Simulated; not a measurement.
# AlBGeH₆OSi: one molecule under many settings

How do the results and run time of AlBGeH₆OSi respond when the settings are drawn wide?

The runs use an electronic-structure code, Gaussian basis; the settings change from run to run.

**1. The molecule**

An earlier PBE0-D4 in a triple-zeta def2 set relaxation fixed the geometry.

SMILES `[GeH3][SiH]1[BH][AlH][O]1`, 11 atoms, charge 0, spin multiplicity 1.

Atoms are counted from 1 here; the program's logs count them from 0.

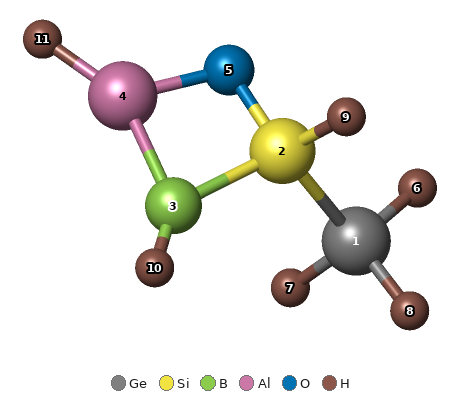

The structure; germanium grey, silicon yellow, boron green, aluminium pink, oxygen blue, hydrogen brown; atoms are numbered from 1 in the order of the file.

**2. r2SCAN0/ANO-RCC-VTZP**

Options: multiplicity 3, D4 dispersion, high accuracy.

The input, in.yaml:

```yaml
crystal:
  periodic: [false, false, false]
  atoms:
    - {symbol: Ge, position_ang: [-1.175569, 0.802749, -1.489829]}
    - {symbol: Si, position_ang: [0.754316, 0.264058, -0.187038]}
    - {symbol: B, position_ang: [0.778166, -1.651537, 0.443874]}
    - {symbol: Al, position_ang: [0.617179, -0.568374, 2.301068]}
    - {symbol: O, position_ang: [0.639662, 0.892398, 1.363687]}
    - {symbol: H, position_ang: [-1.435675, 2.319152, -1.525408]}
    - {symbol: H, position_ang: [-2.427657, 0.125260, -0.900047]}
    - {symbol: H, position_ang: [-1.000427, 0.298219, -2.933190]}
    - {symbol: H, position_ang: [1.975631, 0.763154, -0.886375]}
    - {symbol: H, position_ang: [0.816786, -2.734299, -0.046902]}
    - {symbol: H, position_ang: [0.523189, -0.567879, 3.880759]}
basis:
  gaussian: {orbitals: ANO-RCC-VTZP}
magnetization: {spin_polarized: true, initial_magnetization: 2}
hamiltonian: {xc: {name: r2SCAN0}, dispersion: d4}
accuracy: high
output: {forces: true}
```

Started as:

```bash
$ dft run in.yaml --threads 4 --pin off --events-out ev --progress --plain --max-ram 10444MiB
```

The log of the run, shortened:

```text
Functional definition: r2SCAN0
  name "r2SCAN0"
  cite "Bursch, Neugebauer, Ehlert & Grimme, J. Chem. Phys. 156, 134105 (2022) doi:10.1063/5.0086040"
  cite "Furness, Kaplan, Ning, Perdew & Sun, J. Phys. Chem. Lett. 11, 8208 (2020) doi:10.1021/acs.jpclett.0c02405"
  cite "Furness, Kaplan, Ning, Perdew & Sun, J. Phys. Chem. Lett. 11, 9248 (2020) doi:10.1021/acs.jpclett.0c03077"
  parent r2scan
[...]
4846 factors; integrals over basis functions are off by at most 4.3e-9 eV
[...]
mean field -74434.00672135 eV, -2735.3992938278 hartree, gradient 3.3e-8 eV, S^2 2.013639; 0 other end points of the search recorded, 0 dependent functions left out
[...]
reference -74434.00672987 eV, -2735.3992941408 hartree; 40, 38 occupied and 215, 217 virtual orbitals, 4846 factors
Total energy: -74434.09094498 eV, -2735.4023889890 hartree
Relativity: scalar
Atom 0 at    -1.175569     0.802749    -1.489829 Å, force    -0.237777    -0.168888    -0.114688 eV/Å
Atom 1 at     0.754316     0.264058    -0.187038 Å, force    -0.195273     0.400115     1.459235 eV/Å
Atom 2 at     0.778166    -1.651537     0.443874 Å, force     0.037241    -1.012959    -0.394883 eV/Å
Atom 3 at     0.617179    -0.568374     2.301068 Å, force     0.121678     0.930409    -1.118769 eV/Å
Atom 4 at     0.639662     0.892398     1.363687 Å, force    -0.040895     0.290579    -0.038516 eV/Å
Atom 5 at    -1.435675     2.319152    -1.525408 Å, force     0.128405    -0.267709     0.009943 eV/Å
Atom 6 at    -2.427657     0.125260    -0.900047 Å, force     0.291370     0.148053    -0.112375 eV/Å
Atom 7 at    -1.000427     0.298219    -2.933190 Å, force    -0.042889     0.121441     0.264041 eV/Å
Atom 8 at     1.975631     0.763154    -0.886375 Å, force    -0.062401    -0.181264     0.073514 eV/Å
Atom 9 at     0.816786    -2.734299    -0.046902 Å, force    -0.014772     0.048927     0.259764 eV/Å
Atom 10 at     0.523189    -0.567879     3.880759 Å, force     0.015314    -0.308705    -0.287266 eV/Å
Dipole moment:     0.011279    -0.170478     0.206168 e Å
```

It took 6.6 min on 4 threads of AMD EPYC 7R43, shared host; peak memory 3.3 GiB.

Largest force 1.526 eV/Å, dipole 1.29 D, ⟨S²⟩ 2.014.

**3. PBE-QIDH/aug-pcseg-2**

Changes to in.yaml since step 2:

```diff
@@ -15,6 +15,3 @@
 basis:
-  gaussian: {orbitals: ANO-RCC-VTZP}
-magnetization: {spin_polarized: true, initial_magnetization: 2}
-hamiltonian: {xc: {name: r2SCAN0}, dispersion: d4}
-accuracy: high
-output: {forces: true}
+  gaussian: {orbitals: aug-pcseg-2}
+hamiltonian: {xc: {name: PBE-QIDH}}
```

The command is unchanged.

The log of the run, shortened:

```text
Functional definition: PBE-QIDH
  name "PBE-QIDH"
  cite "Brémond, Sancho-García, Pérez-Jiménez & Adamo, J. Chem. Phys. 141, 031101 (2014) doi:10.1063/1.4890314"
  cite "Perdew, Burke & Ernzerhof, Phys. Rev. Lett. 77, 3865 (1996) doi:10.1103/PhysRevLett.77.3865"
[...]
2418 factors; integrals over basis functions are off by at most 8.5e-4 eV
[...]
mean field -73777.43701871 eV, -2711.2708022947 hartree, gradient 4.3e-6 eV, S^2 0.000000; 0 other end points of the search recorded, 0 dependent functions left out
21 core orbitals not correlated: weight in the atoms' cores, before any rotation towards them, 1.000 or more for the frozen orbitals, at most 0.000 for the correlated occupied ones
reference -73777.43704208 eV, -2711.2708031535 hartree; 18, 18 occupied and 350, 350 virtual orbitals, 2418 factors
second order -22.28722149 eV of doubles, -0.00000000 eV of singles
Total energy: -73784.86611591 eV, -2711.5438165813 hartree
```

Run time: 34 s. Hardware: 4 threads of AMD EPYC 7R43, shared host; peak memory 2.3 GiB.

**4. PBEsol/def2-mTZVP**

This run has multiplicity 3, D3(BJ) with three-body dispersion.

Changes to in.yaml since step 3:

```diff
@@ -15,3 +15,4 @@
 basis:
-  gaussian: {orbitals: aug-pcseg-2}
-hamiltonian: {xc: {name: PBE-QIDH}}
+  gaussian: {orbitals: def2-mTZVP}
+magnetization: {spin_polarized: true, initial_magnetization: 2}
+hamiltonian: {xc: {name: PBEsol}, dispersion: d3bjatm}
```

Same command.

The log of the run:

```text
Functional definition: PBEsol
  name "PBEsol"
  cite "Perdew et al., Phys. Rev. Lett. 100, 136406 (2008) doi:10.1103/PhysRevLett.100.136406"
  cite "Perdew, Burke & Ernzerhof, Phys. Rev. Lett. 77, 3865 (1996) doi:10.1103/PhysRevLett.77.3865"
  parent pbesol
  exchange = pbesol_x
  correlation = pbesol_c
1378 factors; their error is unknown
mean field evaluation 1: about -73704.0327 eV, gradient 5.3e1 eV
mean field evaluation 2: about -73583.3280 eV, gradient 1.4e2 eV
mean field evaluation 4: about -73712.0444 eV, gradient 2.0e1 eV
mean field evaluation 8: about -73714.6417 eV, gradient 3.4e-1 eV
mean field evaluation 16: about -73714.6064 eV, gradient 6.3e-4 eV
mean field -73714.60640256 eV, -2708.9618197394 hartree, gradient 1.0e-5 eV, S^2 2.004810; 2 other end points of the search recorded, 0 dependent functions left out
reference -73714.60645959 eV, -2708.9618218353 hartree; 40, 38 occupied and 101, 103 virtual orbitals, 1378 factors
Total energy: -73714.73645441 eV, -2708.9665990565 hartree
```

Run time: 4 s. Hardware: 4 threads of AMD EPYC 7R43, shared host.

⟨S²⟩ 2.005.

**5. HSE06/aug-cc-pVTZ**

Set apart from the defaults: atoms shaken by 0.03 Å, density fitting with def2-universal-jkfit, D4 dispersion.

The input, in.yaml:

```yaml
crystal:
  periodic: [false, false, false]
  atoms:
    - {symbol: Ge, position_ang: [-1.193730, 0.817740, -1.468796]}
    - {symbol: Si, position_ang: [0.855662, 0.270842, -0.175814]}
    - {symbol: B, position_ang: [0.790693, -1.613671, 0.456583]}
    - {symbol: Al, position_ang: [0.607445, -0.586592, 2.278937]}
    - {symbol: O, position_ang: [0.622748, 0.864963, 1.325730]}
    - {symbol: H, position_ang: [-1.397518, 2.298667, -1.476249]}
    - {symbol: H, position_ang: [-2.348967, 0.148655, -0.912104]}
    - {symbol: H, position_ang: [-0.932987, 0.272662, -2.960792]}
    - {symbol: H, position_ang: [1.946923, 0.796186, -0.899823]}
    - {symbol: H, position_ang: [0.901636, -2.727118, -0.037252]}
    - {symbol: H, position_ang: [0.476460, -0.586963, 3.898499]}
basis:
  gaussian: {orbitals: aug-cc-pVTZ, fitting: {mean_field: def2-universal-jkfit}}
hamiltonian: {xc: {name: HSE06}, dispersion: d4}
output: {forces: true}
```

Same command.

The log of the run, shortened:

```text
Functional definition: HSE06
  name "HSE06"
  cite "Heyd, Scuseria & Ernzerhof, J. Chem. Phys. 118, 8207 (2003) doi:10.1063/1.1564060"
  cite "Krukau, Vydrov, Izmaylov & Scuseria, J. Chem. Phys. 125, 224106 (2006) doi:10.1063/1.2404663"
  cite "Heyd & Scuseria, J. Chem. Phys. 120, 7274 (2004) doi:10.1063/1.1668634"
  cite "Ernzerhof & Perdew, J. Chem. Phys. 109, 3313 (1998) doi:10.1063/1.476928"
  cite "Perdew, Burke & Ernzerhof, Phys. Rev. Lett. 77, 3865 (1996) doi:10.1103/PhysRevLett.77.3865"
  parent pbe
[...]
  # The whole range is PBE's own exchange, as in plane waves. The composition of these papers is wPBEh.
[...]
782 factors; integrals over basis functions are off by at most 1.2e0 eV
782 factors; integrals over basis functions are off by at most 1.1e-5 eV
[...]
Atom 1 at     0.855662     0.270842    -0.175814 Å, force    -2.207028    -0.761362    -0.963007 eV/Å
Atom 2 at     0.790693    -1.613671     0.456583 Å, force     0.546553    -1.479390    -0.748432 eV/Å
Atom 3 at     0.607445    -0.586592     2.278937 Å, force    -0.304909     0.067715     0.992499 eV/Å
Atom 4 at     0.622748     0.864963     1.325730 Å, force     0.173913     1.071078     1.532109 eV/Å
Atom 5 at    -1.397518     2.298667    -1.476249 Å, force    -0.146210     0.740513    -0.064374 eV/Å
Atom 6 at    -2.348967     0.148655    -0.912104 Å, force    -1.509925    -0.822823     0.668784 eV/Å
Atom 7 at    -0.932987     0.272662    -2.960792 Å, force    -0.296362     0.418375     0.866553 eV/Å
Atom 8 at     1.946923     0.796186    -0.899823 Å, force     1.421491     0.633171    -0.724733 eV/Å
Atom 9 at     0.901636    -2.727118    -0.037252 Å, force    -0.224438     0.679688     0.265804 eV/Å
Atom 10 at     0.476460    -0.586963     3.898499 Å, force     0.073523     0.023052    -0.498402 eV/Å
Dipole moment:     0.096085    -0.233715     0.123655 e Å
```

Run time: 17 s. Hardware: 4 threads of AMD EPYC 7R43, shared host; peak memory 1.8 GiB.

Largest force 2.864 eV/Å, dipole 1.35 D.

**6. rPW86-PBE/pcseg-2**

Options: finite nuclei, a point charge of -1.00 e beside it, high accuracy, the search for lower states set to off.

The input, in.yaml:

```yaml
crystal:
  periodic: [false, false, false]
  atoms:
    - {symbol: Ge, position_ang: [-1.175569, 0.802749, -1.489829]}
    - {symbol: Si, position_ang: [0.754316, 0.264058, -0.187038]}
    - {symbol: B, position_ang: [0.778166, -1.651537, 0.443874]}
    - {symbol: Al, position_ang: [0.617179, -0.568374, 2.301068]}
    - {symbol: O, position_ang: [0.639662, 0.892398, 1.363687]}
    - {symbol: H, position_ang: [-1.435675, 2.319152, -1.525408]}
    - {symbol: H, position_ang: [-2.427657, 0.125260, -0.900047]}
    - {symbol: H, position_ang: [-1.000427, 0.298219, -2.933190]}
    - {symbol: H, position_ang: [1.975631, 0.763154, -0.886375]}
    - {symbol: H, position_ang: [0.816786, -2.734299, -0.046902]}
    - {symbol: H, position_ang: [0.523189, -0.567879, 3.880759]}
basis:
  gaussian: {orbitals: pcseg-2, nuclear_model: gaussian, point_charges: [{charge: -1.00, position_ang: [6.840, 0.045, 0.965]}]}
hamiltonian: {xc: {name: rPW86-PBE}}
accuracy: high
scf: {lower_state_search: off}
output: {forces: true}
```

The command is unchanged.

The log of the run, shortened:

```text
Functional definition: rPW86-PBE
  name "rPW86-PBE"
  cite "Murray, Lee & Langreth, J. Chem. Theory Comput. 5, 2754 (2009) doi:10.1021/ct900365q"
  cite "Perdew, Burke & Ernzerhof, Phys. Rev. Lett. 77, 3865 (1996) doi:10.1103/PhysRevLett.77.3865"
  parent pbe
[...]
4513 factors; integrals over basis functions are off by at most 2.0e-8 eV
[...]
mean field -73860.76929863 eV, -2714.3332070972 hartree, gradient 2.8e-8 eV, S^2 0.000000; 0 other end points of the search recorded, 0 dependent functions left out
[...]
reference -73860.76931640 eV, -2714.3332077500 hartree; 39, 39 occupied and 216, 216 virtual orbitals, 4513 factors
Total energy: -73860.76931640 eV, -2714.3332077500 hartree
Atom 0 at    -1.175569     0.802749    -1.489829 Å, force     0.087279    -0.010646     0.031978 eV/Å
Atom 1 at     0.754316     0.264058    -0.187038 Å, force     0.470926    -0.243185    -0.409153 eV/Å
Atom 2 at     0.778166    -1.651537     0.443874 Å, force    -0.035180    -0.118910    -0.049080 eV/Å
Atom 3 at     0.617179    -0.568374     2.301068 Å, force     0.230930    -0.369370     0.282587 eV/Å
Atom 4 at     0.639662     0.892398     1.363687 Å, force    -0.218771     0.627596     0.345548 eV/Å
Atom 5 at    -1.435675     2.319152    -1.525408 Å, force    -0.101537     0.188167    -0.044231 eV/Å
Atom 6 at    -2.427657     0.125260    -0.900047 Å, force    -0.214882    -0.055738     0.022851 eV/Å
Atom 7 at    -1.000427     0.298219    -2.933190 Å, force    -0.042936    -0.040443    -0.194631 eV/Å
Atom 8 at     1.975631     0.763154    -0.886375 Å, force    -0.032182     0.031491    -0.064168 eV/Å
Atom 9 at     0.816786    -2.734299    -0.046902 Å, force    -0.018321     0.005720     0.006650 eV/Å
Atom 10 at     0.523189    -0.567879     3.880759 Å, force    -0.065044     0.011323     0.061765 eV/Å
Dipole moment:     0.351988    -0.299191     0.098425 e Å
Checks for a lower state left out: stability, starts, cluster_reference, orbital_swaps, neighbouring_geometries, increment
```

It took 30 s on 4 threads of AMD EPYC 7R43, shared host; peak memory 1.4 GiB.

Largest force 0.749 eV/Å, dipole 2.27 D.

(Continued in part 2 of 2.)
